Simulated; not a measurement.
# Neighbours in La₃In, shell by shell

La₃In in the cubic space group Pm3̄m, with a = 4.969 Å. The picture shows the structure after relaxing cell and atoms with PBEsol.

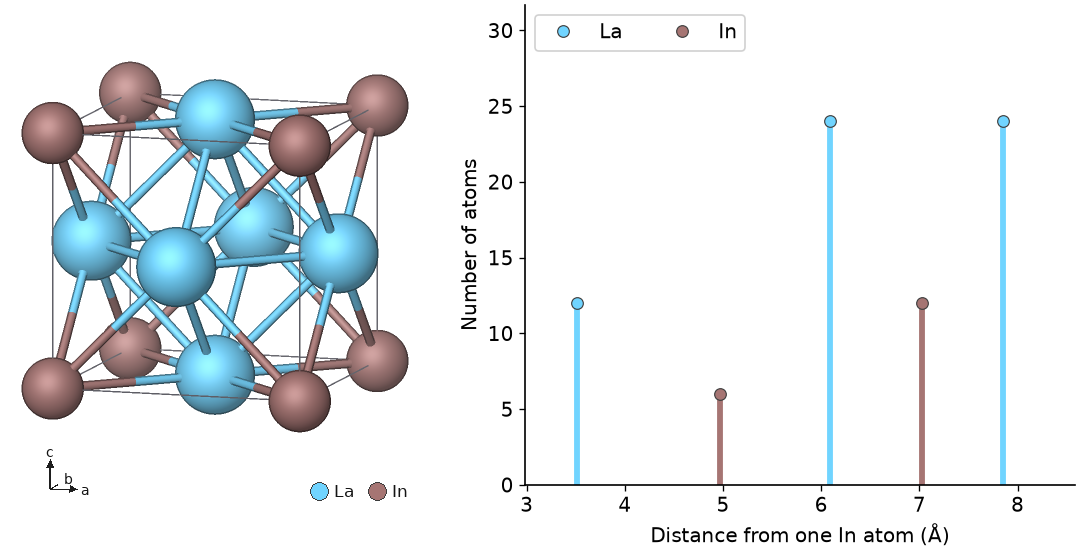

Counting outward from one In, the atoms come in shells: 12 La at 3.51 Å, 6 In at 4.97 Å, 24 La at 6.09 Å and 12 In at 7.03 Å. These are the distances at which a pair distribution function of the crystal peaks. The nearest other In atoms lie 4.97 Å away, 1.41 times as far as the first shell.

| distance (Å) | element | atoms |
| --- | --- | --- |
| 3.513 | La | 12 |
| 4.969 | In | 6 |
| 6.085 | La | 24 |
| 7.027 | In | 12 |
| 7.856 | La | 24 |

The relaxed cell's volume is 6.7 % smaller than the measured one.

The run (cell relaxation, PBEsol, La3In, 4 atoms, k-mesh 7×7×7, cutoff 420 eV) took 5.5 s on 4 threads of Arm Neoverse V2, shared host.
